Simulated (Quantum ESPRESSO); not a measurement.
# Bands by layer and vacuum level of the (001) face of hcp Mg (10-atom slab), part 3 of 3

Aim: the bands that angle-resolved photoemission would see on the (001) face of hcp Mg (10-atom slab), and the vacuum level.

From the literature, measured:
- Work function, clean Mg(0001) work function: 3.84 eV (clean Mg surface, quoted literature value; literature value quoted for comparison; surface orientation of the measured sample not stated explicitly). Quoted in “O adsorption and incipient oxidation of the Mg(0001) surface”, 2003, arxiv:cond-mat/0307038.
- Relaxation, expansion of first interlayer distance relative to bulk spacing: 1.7 % (clean Mg(0001), quoted literature value; literature value quoted for comparison; temperature not stated). Quoted in “O adsorption and incipient oxidation of the Mg(0001) surface”, 2003, arxiv:cond-mat/0307038.

Quantum ESPRESSO 7.5; DFT, PBEsol, plane waves, ultrasoft GBRV pseudopotentials, scalar-relativistic.

So far, work function, upper face (eV): step 4 (planar potential and vacuum level) 3.75.

**5. Bands by layer**

The bands are solved at chosen points on the fixed potential, and their plane-wave coefficients give each state's share by layer.

Contents of bands.in:

```
&control
  calculation = 'bands'
  prefix = 'pes'
  outdir = './tmp'
  pseudo_dir = './pp'
  verbosity = 'high'
/
&system
  ibrav = 0
  nat = 10
  ntyp = 1
  ecutwfc = 40.0
  ecutrho = 200.0
  occupations = 'smearing'
  nbnd = 63
  smearing = 'fd'
  degauss = 0.00367
/
&electrons
  conv_thr = 6e-08
  mixing_beta = 0.3
  electron_maxstep = 120
  mixing_mode = 'local-TF'
  diago_full_acc = .true.
/
ATOMIC_SPECIES
Mg 24.3050 mg_pbesol_v1.4.uspp.F.UPF
CELL_PARAMETERS angstrom
 3.208999910 0.000000000 0.000000000
 1.604499960 2.779074150 0.000000000
 0.000000000 0.000000000 37.451371560
ATOMIC_POSITIONS crystal
Mg 0.000000000 0.000000000 0.809679550
Mg 0.666666670 0.666666670 0.740005890
Mg 0.000000000 0.000000000 0.671950050
Mg 0.666666670 0.666666670 0.604363650
Mg 0.000000000 0.000000000 0.534787880
Mg 0.666666670 0.666666670 0.465212120
Mg 0.000000000 0.000000000 0.395636350
Mg 0.666666670 0.666666670 0.328049950
Mg 0.000000000 0.000000000 0.259994110
Mg 0.666666670 0.666666670 0.190320450
K_POINTS crystal
48
 -0.33333333 0.33333333 0.00000000 1
 -0.36666667 0.31666667 0.00000000 1
 -0.40000000 0.30000000 0.00000000 1
 -0.43333333 0.28333333 0.00000000 1
 -0.46666667 0.26666667 0.00000000 1
 0.50000000 0.25000000 0.00000000 1
 ! [... 40 more points ...]
 -0.36666667 0.26666667 0.00000000 1
 -0.35000000 0.30000000 0.00000000 1
```

On the command line:

```bash
$ OMP_NUM_THREADS=1 mpirun -n 4 pw.x -nk 4 -in bands.in > bands.out
```

What it wrote:

```text
[banner, memory and clock lines left out]
Program PWSCF v.7.5 starts

          URL

     Atomic positions and unit cell read from directory:
     ./tmp/pes.save/

     Message from routine setup:
     using ibrav=0 with symmetry is DISCOURAGED, use correct ibrav instead

     G-vector sticks info

     bravais-lattice index     =            0
     lattice parameter (alat)  =       6.0641  a.u.
     unit-cell volume          =    2253.8975 (a.u.)^3
     number of atoms/cell      =           10
     number of atomic types    =            1
     number of electrons       =       100.00
     number of Kohn-Sham states=           63
     kinetic-energy cutoff     =      40.0000  Ry
     charge density cutoff     =     200.0000  Ry
     Exchange-correlation= SLA  PW   PSX  PSC
                           (   1   4  10   8   0   0   0)

     celldm(1)=   6.064131  celldm(2)=   0.000000  celldm(3)=   0.000000
     celldm(4)=   0.000000  celldm(5)=   0.000000  celldm(6)=   0.000000

     crystal axes: (cart. coord. in units of alat)
               a(1) = (   1.000000   0.000000   0.000000 )
               a(2) = (   0.500000   0.866025   0.000000 )
               a(3) = (   0.000000   0.000000  11.670730 )

     reciprocal axes: (cart. coord. in units 2 pi/alat)
               b(1) = (  1.000000 -0.577351  0.000000 )
               b(2) = (  0.000000  1.154701  0.000000 )
               b(3) = (  0.000000  0.000000  0.085684 )

     PseudoPot. # 1 for Mg read from file:
     ./pp/mg_pbesol_v1.4.uspp.F.UPF
     Pseudo is Ultrasoft, Zval = 10.0
     Generated by new atomic code, or converted to UPF format
     Using radial grid of  821 points,  7 beta functions with:
                l(1) =   0
                l(2) =   0
                l(3) =   0
                l(4) =   1
                l(5) =   1
                l(6) =   2
                l(7) =   2
     Q(r) pseudized with  8 coefficients,  rinner =    1.200   1.200   1.200
                                                       1.200   1.200

     atomic species   valence    mass     pseudopotential
     Mg               10.00    24.30500     Mg( 1.00)

     12 Sym. Ops., with inversion, found ( 6 have fractional translation)

                                    s                        frac. trans.

      isym =  1     identity

 cryst.   s( 1) = (     1          0          0      )
                  (     0          1          0      )
                  (     0          0          1      )

 cart.    s( 1) = (  1.0000000 -0.0000000  0.0000000 )
                  (  0.0000000  1.0000000  0.0000000 )
                  (  0.0000000  0.0000000  1.0000000 )

      isym =  2     180 deg rotation - cart. axis [1,0,0]

 cryst.   s( 2) = (     1          0          0      )    f =(  0.3333333 )
                  (     1         -1          0      )       (  0.3333333 )
                  (     0          0         -1      )       (  0.0000000 )

 cart.    s( 2) = (  1.0000000 -0.0000000  0.0000000 )    f =(  0.5000000 )
                  (  0.0000000 -1.0000000  0.0000000 )       (  0.2886750 )
                  (  0.0000000  0.0000000 -1.0000000 )       (  0.0000000 )

      isym =  3     120 deg rotation - cryst. axis [0,0,1]

 cryst.   s( 3) = (    -1          1          0      )
                  (    -1          0          0      )
                  (     0          0          1      )

 cart.    s( 3) = ( -0.5000000 -0.8660258  0.0000000 )
                  (  0.8660250 -0.5000000  0.0000000 )
                  (  0.0000000  0.0000000  1.0000000 )

      isym =  4     120 deg rotation - cryst. axis [0,0,-1]

 cryst.   s( 4) = (     0         -1          0      )
                  (     1         -1          0      )
                  (     0          0          1      )

 cart.    s( 4) = ( -0.5000000  0.8660258  0.0000000 )
[...]
isym =  5     180 deg rotation - cryst. axis [0,1,0]

 cryst.   s( 5) = (     0         -1          0      )    f =(  0.3333333 )
                  (    -1          0          0      )       (  0.3333333 )
                  (     0          0         -1      )       (  0.0000000 )

 cart.    s( 5) = ( -0.5000000 -0.8660258  0.0000000 )    f =(  0.5000000 )
                  ( -0.8660250  0.5000000  0.0000000 )       (  0.2886750 )
                  (  0.0000000  0.0000000 -1.0000000 )       (  0.0000000 )

      isym =  6     180 deg rotation - cryst. axis [1,1,0]

 cryst.   s( 6) = (    -1          1          0      )    f =(  0.3333333 )
                  (     0          1          0      )       (  0.3333333 )
                  (     0          0         -1      )       (  0.0000000 )

 cart.    s( 6) = ( -0.5000000  0.8660258  0.0000000 )    f =(  0.5000000 )
[...]
isym =  7     inversion

 cryst.   s( 7) = (    -1          0          0      )    f =(  0.3333333 )
[...]
cart.    s( 7) = ( -1.0000000  0.0000000  0.0000000 )    f =(  0.5000000 )
[...]
isym =  8     inv. 180 deg rotation - cart. axis [1,0,0]

 cryst.   s( 8) = (    -1          0          0      )
[...]
cart.    s( 8) = ( -1.0000000  0.0000000  0.0000000 )
[...]
isym =  9     inv. 120 deg rotation - cryst. axis [0,0,1]

 cryst.   s( 9) = (     1         -1          0      )    f =(  0.3333333 )
[...]
Dynamical RAM for                spsi:      18.51 MB

     Dynamical RAM for      wfcinit/wfcrot:      18.60 MB

     Dynamical RAM for           addusdens:      89.76 MB

     The potential is recalculated from file :
     ./tmp/pes.save/charge-density

     negative rho (up, down):  2.733E-05 0.000E+00
     Starting wfcs are   50 randomized atomic wfcs +   13 random wfcs

     Band Structure Calculation
     Davidson diagonalization with overlap

     Computing kpt #:     1  of    12 on this pool

     Computing kpt #:     2  of    12 on this pool

     Computing kpt #:     3  of    12 on this pool

     Computing kpt #:     4  of    12 on this pool

     Computing kpt #:     5  of    12 on this pool

     Computing kpt #:     6  of    12 on this pool

     Computing kpt #:     7  of    12 on this pool

     Computing kpt #:     8  of    12 on this pool

     Computing kpt #:     9  of    12 on this pool

     Computing kpt #:    10  of    12 on this pool

     Computing kpt #:    11  of    12 on this pool

     Computing kpt #:    12  of    12 on this pool

     ethr =  6.00E-11,  avg # of iterations = 39.3

     End of band structure calculation

          k =-0.3333 0.5774 0.0000 (  9708 PWs)   bands (ev):

   -73.3552 -73.3552 -73.1468 -73.1468 -73.1086 -73.1086 -73.0858 -73.0858
   -73.0700 -73.0700 -40.3355 -40.3355 -40.3081 -40.3081 -40.3080 -40.3080
   -40.1161 -40.1161 -40.1156 -40.1111 -40.1057 -40.1057 -40.0763 -40.0763
   -40.0761 -40.0761 -40.0698 -40.0698 -40.0532 -40.0532 -40.0518 -40.0518
   -40.0508 -40.0508 -40.0358 -40.0358 -40.0342 -40.0342 -40.0313 -40.0313
     1.9698   1.9843   1.9843   2.0947   2.0989   2.0989   2.3432   2.3432
     2.3628   2.5930   2.5930   2.6818   2.9384   2.9384   3.0766   3.5986
     4.1752   4.2431   4.2431   4.6842   4.6842   4.8436   5.2979

          k =-0.3667 0.5774 0.0000 (  9704 PWs)   bands (ev):

   -73.3552 -73.3552 -73.1469 -73.1468 -73.1086 -73.1086 -73.0858 -73.0858
   -73.0700 -73.0700 -40.3355 -40.3355 -40.3091 -40.3091 -40.3069 -40.3069
   -40.1168 -40.1163 -40.1147 -40.1108 -40.1060 -40.1053 -40.0772 -40.0772
[...]
3.9412   4.3343   4.4551   4.5449   4.7541   4.9555   5.3200

          k =-0.4000 0.5774 0.0000 (  9724 PWs)   bands (ev):

[...]
3.8315   4.1190   4.6391   4.7537   4.8129   5.0807   5.2789

          k =-0.4333 0.5774 0.0000 (  9710 PWs)   bands (ev):

[...]
4.0781   4.1897   4.3864   4.9770   5.1210   5.2337   5.3937

          k =-0.4667 0.5774 0.0000 (  9688 PWs)   bands (ev):

[...]
4.2993   4.4734   4.5704   4.8004   5.1212   5.3987   5.5165

          k = 0.5000-0.0000 0.0000 (  9684 PWs)   bands (ev):

[...]
4.5793   4.6415   4.7535   4.9004   4.9933   5.8116   5.9382

          k = 0.4667-0.0000 0.0000 (  9666 PWs)   bands (ev):

[...]
4.8717   5.0016   5.1443   5.3569   5.4451   5.8265   6.2525

          k = 0.4333 0.0000 0.0000 (  9634 PWs)   bands (ev):

[...]
5.2916   5.4942   5.6098   5.7503   5.8398   5.9363   6.4186

          k = 0.4000-0.0000 0.0000 (  9600 PWs)   bands (ev):

[...]
5.7323   5.9825   6.0191   6.0806   6.3064   6.4258   6.4319

          k = 0.3667-0.0000 0.0000 (  9600 PWs)   bands (ev):

[...]
6.2863   6.4072   6.4739   6.5682   6.6378   6.8735   6.9017

          k = 0.3333 0.0000 0.0000 (  9600 PWs)   bands (ev):

[...]
k = 0.3000-0.0000 0.0000 (  9590 PWs)   bands (ev):

[...]
k = 0.2667-0.0000 0.0000 (  9590 PWs)   bands (ev):

[...]
k = 0.2333 0.0000 0.0000 (  9582 PWs)   bands (ev):

[...]
k = 0.2000-0.0000 0.0000 (  9588 PWs)   bands (ev):

[...]
k = 0.1667-0.0000 0.0000 (  9576 PWs)   bands (ev):

[...]
k = 0.1333 0.0000 0.0000 (  9570 PWs)   bands (ev):

[...]
k = 0.1000-0.0000 0.0000 (  9559 PWs)   bands (ev):

[...]
k = 0.0667-0.0000 0.0000 (  9557 PWs)   bands (ev):

[...]
k = 0.0333 0.0000 0.0000 (  9529 PWs)   bands (ev):

[...]
k = 0.0000 0.0000 0.0000 (  9479 PWs)   bands (ev):

[...]
k = 0.3889-0.2245 0.0000 (  9656 PWs)   bands (ev):

[...]
k = 0.4167-0.2406 0.0000 (  9652 PWs)   bands (ev):

[...]
k = 0.4444-0.2566 0.0000 (  9652 PWs)   bands (ev):

[...]
k = 0.4722-0.2726 0.0000 (  9666 PWs)   bands (ev):

[...]
k = 0.5000-0.2887 0.0000 (  9648 PWs)   bands (ev):

[...]
k =-0.4833 0.3175 0.0000 (  9650 PWs)   bands (ev):

[...]
k =-0.4667 0.3464 0.0000 (  9652 PWs)   bands (ev):

[...]
k =-0.4500 0.3753 0.0000 (  9636 PWs)   bands (ev):

[...]
k =-0.4333 0.4041 0.0000 (  9636 PWs)   bands (ev):

[...]
k =-0.4167 0.4330 0.0000 (  9678 PWs)   bands (ev):

[...]
4.5507   4.6711   4.9956   5.5332   5.6718   5.8965   6.1193

          k =-0.4000 0.4619 0.0000 (  9700 PWs)   bands (ev):

[...]
4.3803   4.4669   4.8337   5.3482   5.3628   5.6080   5.7010

          k =-0.3833 0.4907 0.0000 (  9706 PWs)   bands (ev):

[...]
3.9263   4.2175   4.9347   4.9716   5.0221   5.3194   5.3983

          k =-0.3667 0.5196 0.0000 (  9702 PWs)   bands (ev):

[...]
3.7811   4.4336   4.5567   4.6859   4.9143   5.1675   5.2393

          k =-0.3500 0.5485 0.0000 (  9720 PWs)   bands (ev):

[...]
-40.1170 -40.1163 -40.1146 -40.1108 -40.1060 -40.1053 -40.0773 -40.0773
   -40.0750 -40.0750 -40.0698 -40.0698 -40.0533 -40.0533 -40.0526 -40.0526
   -40.0500 -40.0500 -40.0362 -40.0362 -40.0337 -40.0337 -40.0313 -40.0313
     1.6867   1.7020   1.8088   1.8216   2.0697   2.0809   2.3626   2.3637
     2.5839   2.6576   2.7100   2.7295   2.9386   3.1821   3.2772   3.4893
     4.0122   4.2948   4.4609   4.6175   4.6903   5.0386   5.1372

     XML data file, pseudopotentials, collected wavefunctions

                                        0.00s GPU  (     561 calls)
```

Elapsed: 2.1 min, on 4 MPI ranks of Arm Neoverse V1, shared host; 8.6 min of CPU time.

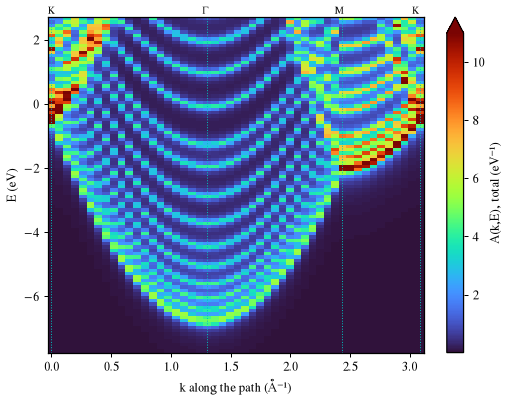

A(k,E), total over k along the path and E. Zero: Fermi level.

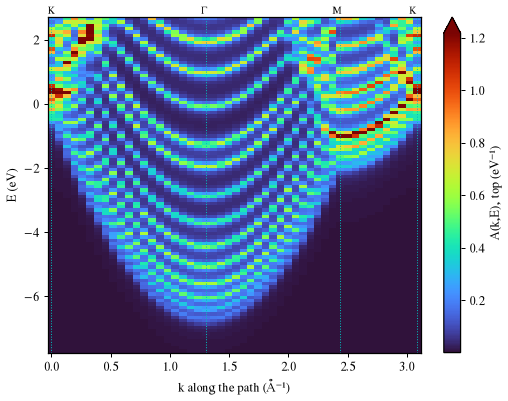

A(k,E), top over k along the path and E. Zero: Fermi level.

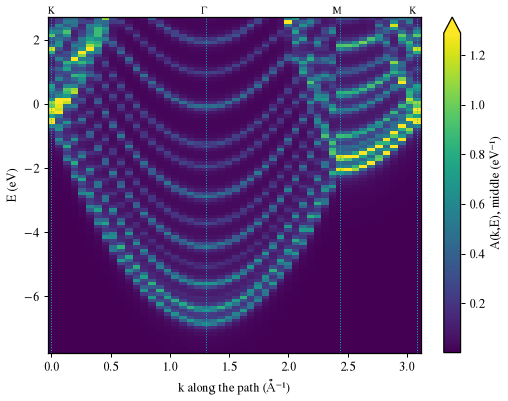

A(k,E), middle over k along the path and E. Zero: Fermi level.

Peaks of A(k,E) at the labelled points: for each region the eleven nearest the zero at most, each over 6 % of that point's highest, and the highest may be left out; weight and spread sum the levels within three half widths or 0.3 eV, so near peaks share levels. Peaks of the spectral function, the first 40 of 77 rows:

```
point  weight on  E (eV)  A (1/eV)  weight near the peak  rms spread of levels (eV)
    K      total   -0.54     16.85                     6                      0.059
    K      total   -0.46     17.32                     9                      0.155
    K      total   -0.18     14.58                     8                      0.194
    K      total    0.06     12.02                     6                       0.14
    K      total     0.4     10.22                     4                      0.143
    K      total    1.06     4.635                     1                          0
    K      total     1.7     10.96                     3                      0.032
    K      total    2.16     9.209                     3                      0.075
    K        top   -0.44     0.506                 0.296                      0.144
    K        top   -0.18     0.853                 0.377                       0.18
    K        top    0.14     0.978                 0.795                      0.138
    K        top     0.4     2.466                 0.833                      0.114
    K        top    1.06     0.706                 0.156                          0
    K        top    1.68     1.084                 0.303                      0.034
    K        top    2.16     1.127                 0.372                      0.075
    K     middle   -0.56     1.959                 0.482                      0.025
    K     middle   -0.18     2.295                 0.757                      0.118
    K     middle    0.06       1.1                 0.754                      0.114
    K     middle    0.54     0.774                 0.243                      0.067
    K     middle    1.06     0.226                  0.04                          0
    K     middle     1.7     1.227                 0.341                      0.032
    K     middle    2.16         1                 0.295                      0.067
    Γ      total   -5.06     4.206                     1                          0
    Γ      total   -4.44     4.137                     1                          0
    Γ      total   -3.72     4.099                     1                          0
    Γ      total   -2.86     4.037                     1                          0
    Γ      total   -1.96     4.077                     1                          0
    Γ      total   -1.28     4.058                     1                          0
    Γ      total    -0.1     4.016                     1                          0
    Γ      total    0.96     4.057                     1                          0
    Γ      total    1.94     4.064                     1                          0
    Γ        top   -5.06      0.63                 0.151                          0
    Γ        top   -4.44     0.599                 0.145                          0
    Γ        top   -3.72     0.519                 0.126                          0
    Γ        top   -2.86     0.486                  0.12                          0
    Γ        top   -1.96     0.647                 0.159                          0
    Γ        top   -1.28      0.64                 0.158                          0
    Γ        top    -0.1     0.551                 0.137                          0
    Γ        top    0.96     0.704                 0.174                          0
    Γ        top    1.94     0.816                 0.201                          0
```

States with weight above 0.08 nearest the zero at K of the zone, within the window kept, -6.8 to 2.7 eV (levels that the program groups as degenerate share a row):

```
E (eV)  weight, total  weight, top  weight, middle
 -0.57           1.00         0.01            0.16
 -0.55           2.00         0.02            0.31
 -0.44           1.00         0.04            0.01
 -0.44           2.00         0.05            0.01
 -0.19           2.00         0.10            0.35
 -0.17           1.00         0.07            0.19
  0.06           2.00         0.11            0.20
  0.15           1.00         0.12            0.02
  0.40           2.00         0.56            0.09
  0.54           1.00         0.15            0.15
```

States with weight above 0.08 nearest the zero at Γ of the zone, within the window kept, -6.8 to 2.7 eV (levels that the program groups as degenerate share a row):

```
E (eV)  weight, total  weight, top  weight, middle
 -5.62           1.00         0.15            0.16
 -5.06           1.00         0.15            0.04
 -4.43           1.00         0.14            0.13
 -3.71           1.00         0.13            0.06
 -2.87           1.00         0.12            0.12
 -1.95           1.00         0.16            0.06
 -1.27           1.00         0.16            0.08
 -0.09           1.00         0.14            0.12
  0.96           1.00         0.17            0.06
  1.94           1.00         0.20            0.09
```

States with weight above 0.08 nearest the zero at M of the zone, within the window kept, -6.8 to 2.7 eV (levels that the program groups as degenerate share a row):

```
E (eV)  weight, total  weight, top  weight, middle
 -1.38           1.00         0.10            0.04
 -1.35           1.00         0.09            0.04
 -1.02           1.00         0.20            0.11
 -0.99           1.00         0.19            0.11
 -0.23           1.00         0.12            0.08
 -0.18           1.00         0.11            0.07
  0.28           1.00         0.14            0.12
  0.36           1.00         0.13            0.13
  0.95           1.00         0.12            0.06
  1.04           1.00         0.12            0.05
```

**6. What came out**

- work function: 3.75 eV

What this shows: The Fermi level of the (001) face of hcp Mg (10-atom slab) lies 3.75 eV below the vacuum. No level with weight over 0.3 between −3.0 and 2.8 eV at the labelled points has over 36 % of its weight in the top region and under 6 % in the middle, the test used here for a surface state; levels near these limits can still be surface states of a thicker slab. Against experiment, the work function is 3.75 eV here and 3.84 eV measured (quoted in “O adsorption and incipient oxidation of the Mg(0001) surface”, 2003, arxiv:cond-mat/0307038), 0.09 eV lower in the calculation. Small or evenly spaced maxima in the DOS and spectra can be ripples of the k-mesh or the slab's few quantum-well levels.

[Logs are printed without paths, hosts, clocks, repeated set-up lines and the standing remarks that a program may print on its own settings, such as how far it seeks lower states.]

[Hosts, paths, dates, database ids (printed as entryN), source tags and the programs' standing remarks are cut or masked in the printed files.]

[Maps of the electrostatic potential energy from the unnamed code leave out the sawtooth potential of an applied field or a dipole correction, so their vacuum need not be flat; work functions include it.]
